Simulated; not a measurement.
# Ag_Si in SiC (P6_3mc), charge 0, part 2 of 2

Aim: the structure, spin and electronic states of Ag_Si in SiC (P6_3mc) with charge 0. The model is a cell of 108 host atoms with 1 Si taken out and 1 Ag put in.

Plane-wave PAW DFT, r2SCAN; relaxation and single points of a defect supercell.

So far: The starting structure; Relaxing the atoms, r2SCAN.

### 3. Single point on the relaxed structure

Level of this step: plane-wave PAW DFT, r2SCAN; single point of a neutral defect supercell on the structure relaxed with r2SCAN; PAW set soft_1.

Defect states can disperse in a cell of this size, so the energy is taken again at a 2×2×2 shifted mesh, on the relaxed structure. This run also reports how far each state near the gap is spread, and the spin density at the nuclei.

The sampling is now a 2×2×2 shifted mesh.

q0_M1.point/input.yaml

```yaml
crystal:
  checkpoint: "../q0_M1.relax.run"
  host: checkpoint
basis:
  ecutwfc: 500
  xc_grid: 2
hamiltonian:
  xc: r2scan
  pseudopotentials: { kind: paw, paw: { folder: soft_1 } }
kpoints:
  mp_grid: { grid: [2, 2, 2], shift: [0.5, 0.5, 0.5] }
magnetization:
  spin_polarized: true
  initial_magnetization: 1
  spin_locking: { lock_magnetization: hard }
scf:
  occupations: { method: fermi_dirac, width: 0.01 }
  max_iter: 80
output:
  forces: true
  eigenvalues: true
  charged_corrections:
    epsilon: [7.09, 7.09, 7.35]
    static_epsilon: [10.43, 10.43, 10.95]
    defect_position: [0.666667, 0.666667, 0.499722]
  eigenstates: { localisation: true }
  populations: true
  efg: {}
checkpoint:
  read: "../q0_M1.relax.run"
  write: "../q0_M1.point.run"
  compress: false
  write_wavefunctions: false
  write_every: 100000
```

Started as:

```sh
$ dft run input.yaml --threads 8 --pin off --max-ram 15073MiB --backend cpu --events-out ev --progress --plain --runs-dir out
```

Numbers of over 12 decimals in the logs are rounded to 6 here.

What it wrote:

```text
[...]
crystal.checkpoint: the structure is that of <dir>, a `relax` run, at its step 6: its result, under r2scan at a charge of 0 e; 108 atoms read, 0 with a starting moment; crystal.structure_sha256 for this input is
Ag: output.efg is read without spin–orbit coupling, which moves field gradients at and beside such atoms by some per cent and up to a factor of two; PAW files take it under magnetization.noncollinear and magnetization.spin_orbit
[...]
Crystal: 108 atoms, lattice volume = 1116.095 Å³
Basis set: ecut = 500 eV, 28399 PW (Γ), exchange–correlation on 144×144×240 points (8 copies of the dense FFT grid, shifted against one another)
Bands: 332, of which v1, the nominal top of the filled ones, is band 224 counted from 1 (223 counted from 0)
Symmetry: 1 space group operations
[...]
k-points: 4 of 8 (time reversal used)
[...]
Stability of the state it starts from, as read at its close in the collinear treatment: not read, because the mixer in use, unlike msr1, does not test its closes by its own steps (another_mixer); its run was given moments
Starting moments: Σ|m| = 1 μB on 108 of 108 sites; this step starts from the density that it was given
[...]
SCF iter  11: F=-55089.888841 eV  HF=-55089.888841 eV  |F-HF|=8.11e-9  |Δ(HF+E_count)|=   7.86e-8  Δρ=7.99e-7 (↑7.99e-7 ↓7.94e-7)  dr2=2.13e-8  dr2_τ=1.33e-10  dr2_m=2.35e-10  M=1.000 μB ∫|m|=2.291 μB  ethr=2.24e-11  ⟨swp⟩=4.0  Hψ=6528  notcnv=0
SCF 1 converged in 11 iterations: F = -55089.888841 eV  dr2 = 2.13e-8
[...]
this state was not tested for a lower state beside it, because the mixer in use, unlike msr1, does not test its closes by its own steps (another_mixer; see scf.mixing.algorithm and scf.lower_state_search)
SCF converged after 11 iterations
Magnetization: 1.0000 μB (224.0000 up, 223.0000 down)
Absolute magnetization: 2.3393 μB (∫|ρ↑−ρ↓|, with the PAW one-centre terms)
[...]
Per-site moments (μB) at R_I (Å): [(1.0359817845049436e-6, 0.776274), (-0.000166748, 0.776373), (6.413640892156387e-5, 0.777201), [... 105 left out ...]
Free energy (F): -55089.888841 eV
[...]
Internal energy: -55089.888841 eV  (E = F + TS)
E sigma→0 (E₀):  -55089.888841 eV
Entropy (-TS):   -0.000000 eV (-0.000 meV/atom)
Fermi energy:    10.313577 (↑ 10.235801, ↓ 10.367662) eV
[...]
--- Forces (eV/Å), atoms counted from 1 ---
  atom   1  Si     0.05627782    -0.01921234     0.06041367
  atom   2  Si    -0.02345075     0.02370750     0.00023681
  [... 2 atoms left out ...]
  atom   5  Si    -0.39061372     0.27762995    -0.35124750
  [... 23 atoms left out ...]
  atom  29  Si     0.19537403    -0.07836735    -0.00017193
  [... 29 atoms left out ...]
  atom  59  C      0.51212524     0.01753834     0.36696398
  [... 11 atoms left out ...]
  atom  71  C     -0.18996533     0.16553827    -0.16016554
  [... 5 atoms left out ...]
  atom  77  Si    -0.15028515    -0.17795179     0.07337931
  [... 11 atoms left out ...]
  atom  89  Si     0.01949796    -0.13590117     0.07617838
  [... 9 atoms left out ...]
  atom  99  Si     0.01420682    -0.06366914     0.19948612
  [... 1 atom left out ...]
  atom 101  Ag    -0.04404754    -0.00804761    -0.07366054
  [... 2 atoms left out ...]
  atom 104  C     -0.10157445     0.15606391    -0.11983547
  [... 2 atoms left out ...]
  atom 107  C      0.20755636    -0.40938772     0.23602170
  [... 1 atom left out ...]
  max |Σ_I F_I| component: 4.72e-2 eV/Å
--- PAW observables at the nuclei: V_zz in 10²¹ V/m², potentials from the cell's mean, atoms counted from 1 ---
  [... 8 lines on atoms farther from the defect left out ...]
  atom   5  Si V_zz =    -1.401652   η = 0.2795   by run symmetry: allowed
            electrostatic potential = -1361.847799 V   contact ρ = 12850.723662 e/Å³   contact ρ_s (e/Å³): all electrons -0.186652, valence -0.178781
  [... 46 lines on atoms farther from the defect left out ...]
  atom  29  Si V_zz =    -1.132660   η = 0.2909   by run symmetry: allowed
[...]
atom  59  C  V_zz =    +2.736544   η = 0.0730   by run symmetry: allowed
[...]
atom  71  C  V_zz =    +2.924409   η = 0.0147   by run symmetry: allowed
[...]
atom  77  Si V_zz =    -1.020728   η = 0.8181   by run symmetry: allowed
[...]
atom  89  Si V_zz =    -1.061759   η = 0.6817   by run symmetry: allowed
[...]
atom  99  Si V_zz =    -0.953564   η = 0.2518   by run symmetry: allowed
[...]
atom 101  Ag V_zz =    +2.668689   η = 0.8237   by run symmetry: allowed
[...]
atom 104  C  V_zz =    +2.495629   η = 0.0470   by run symmetry: allowed
[...]
atom 107  C  V_zz =    +2.374938   η = 0.1109   by run symmetry: allowed
[...]
--- Band table (eV; the first three rows and the last of 8) ---
[...]
[... further k-points left out ...]
--- Löwdin populations: 108 sites ---
  site symbol       q [e]    m [muB]
     0     Si      2.9317    -0.0000
     1     Si      2.9338    -0.0003
  [... 2 atoms left out ...]
     4     Si      2.9442    -0.0159
  [... 23 atoms left out ...]
    28     Si      2.9593    -0.0058
  [... 29 atoms left out ...]
    58      C      4.9267    -0.4174
  [... 11 atoms left out ...]
    70      C      4.9160     0.3628
  [... 5 atoms left out ...]
    76     Si      2.9571    -0.0172
  [... 11 atoms left out ...]
    88     Si      2.9616     0.0171
  [... 9 atoms left out ...]
    98     Si      2.9561    -0.0079
  [... 1 atom left out ...]
   100     Ag     18.0234     0.0898
  [... 2 atoms left out ...]
   103      C      4.9461     0.3884
  [... 2 atoms left out ...]
   106      C      4.9537     0.3503
  [... 1 atom left out ...]
  spilling = 0.010025 (of n_electrons = 447.000000)
```

It took 3.8 min on 8 threads of Arm Neoverse V2, shared host; peak memory 11 GiB.

Under r2SCAN at a 2×2×2 shifted mesh the largest force component on this structure is 0.51 eV/Å, so it isn't at rest in these settings.

From eigenstates.tsv, first k-point; energies on the run's zero. The participation number counts the atoms that a state is spread over, of 108; bands count from 0.

```csv
spin,band,energy (eV),occupation,participation,largest share on,share
down,217,8.859,1.00,73.5,C104,0.03
down,218,8.948,1.00,73.2,C7,0.03
down,219,9.012,1.00,71.0,C94,0.03
down,220,9.087,1.00,75.9,C91,0.03
down,221,9.191,1.00,79.9,C82,0.02
down,222,9.752,1.00,9.9,C59,0.21
down,223,10.534,0.00,9.2,C104,0.24
down,224,10.690,0.00,8.9,C71,0.24
down,225,12.438,0.00,88.0,Si76,0.02
down,226,12.499,0.00,81.8,Si4,0.02
down,227,12.732,0.00,90.1,Si39,0.02
up,218,8.935,1.00,73.5,C7,0.03
up,219,8.999,1.00,71.9,C94,0.03
up,220,9.078,1.00,73.2,C91,0.03
up,221,9.174,1.00,77.6,C10,0.02
up,222,9.683,1.00,10.2,C107,0.21
up,223,9.940,1.00,12.1,Ag101,0.16
up,224,10.431,0.00,8.0,C59,0.27
up,225,12.430,0.00,87.8,Si64,0.02
up,226,12.480,0.00,85.0,Si4,0.02
up,227,12.730,0.00,90.7,Si39,0.02
up,228,12.790,0.00,75.7,Si15,0.03
```

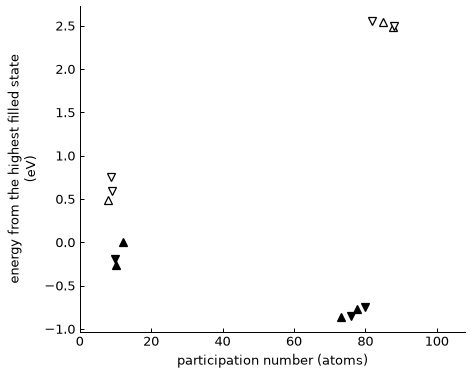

States next to the filling edge at the first k-point: energy against spread. Filled marks are occupied, open marks empty; triangles up and down are the spins.

Under r2SCAN at the first k-point of a 2×2×2 shifted mesh, the highest filled state is spin up, spread over 12 of 108 atoms, and the lowest empty one, 0.49 eV above it, is spin up, spread over 8 of 108 atoms.

Löwdin populations of the atoms near the centre, and their excess over far atoms of the same element, which can also hold differences between inequivalent host sites (the log counts sites from 0):

```csv
atom,distance from the centre (Å),electrons,excess
Ag101,0.00,18.023,-
C107,2.11,4.954,-0.024
C71,2.12,4.916,-0.062
C59,2.13,4.927,-0.051
C104,2.13,4.946,-0.032
Si29,3.07,2.959,0.018
Si89,3.08,2.962,0.020
Si77,3.10,2.957,0.016
```

The largest moments in the atoms' spheres: C59 -0.20, C104 0.19, C71 0.18, C107 0.17, Ag101 0.10, C35 0.05 μB.

From the caveats of place-levels on the r2SCAN run of this state at a 2×2×2 shifted mesh, each cut to its opening words:

- charge 0 (1 μB): flagged: stability check not made

### 4. Outcome

```yaml
charge: 0
total_moment: 1.00 μB, locked in the input
energy_gained_in_the_first_finished_relaxation_of_this_state_as_set_up: 5.47 eV, from the randomly displaced start
largest_displacement_from_the_ideal_sites: 0.25 Å
neighbours_of_ag101: C 2.11, C 2.12, C 2.13, C 2.13, Si 3.07, Si 3.08, Si 3.10, Si 3.10, Si 3.10, Si 3.10, Si 3.11, Si 3.11, Si 3.12, Si 3.12 Å
move_of_ag101_off_its_site: 0.01 Å
highest_filled_state_at_the_first_k_point: spin up, spread over 12 of 108 atoms
lowest_empty_state_at_the_first_k_point: 0.49 eV above it, spin up, spread over 8 of 108 atoms
```

In words: At charge 0 the cell relaxes by 5.47 eV from its start (a figure that depends in part on that start) in its first finished relaxation; after the last one (r2SCAN) atoms stand up to 0.25 Å from the ideal sites; at the first k-point the highest filled state is spread over 12 of 108 atoms and the lowest empty one lies 0.49 eV above it. place-levels (r2SCAN) holds charge 0 at 1 μB, and puts (+1/0) at 0.32 eV and (0/−1) at 1.05 eV above the valence top, with a gap of 2.37 eV. The energy fell by 5.471 eV from the randomly displaced start; against the sites as typed, C59 ends farthest off, by 0.25 Å, once the mean shift is taken out. Limits: r2SCAN makes the gap too small and tends to spread out bound carriers; spin–orbit coupling, which can matter with heavy atoms, is left out; force components of up to 0.51 eV/Å remain in a run at the final settings.

[Logs are printed without paths, hosts, clocks, repeated set-up lines and the standing remarks that a program may print on its own settings, such as how far it seeks lower states.]

[Hosts, paths, dates, database ids (printed as entryN), source tags and the programs' standing remarks are cut or masked in the printed files.]

[A defect's name tells the site on which it was built; relaxed atoms can leave that site.]

[For some hosts the program warned that the k-mesh of the response run may be too coarse for force constants and the static dielectric constant; such warnings are not shown here.]
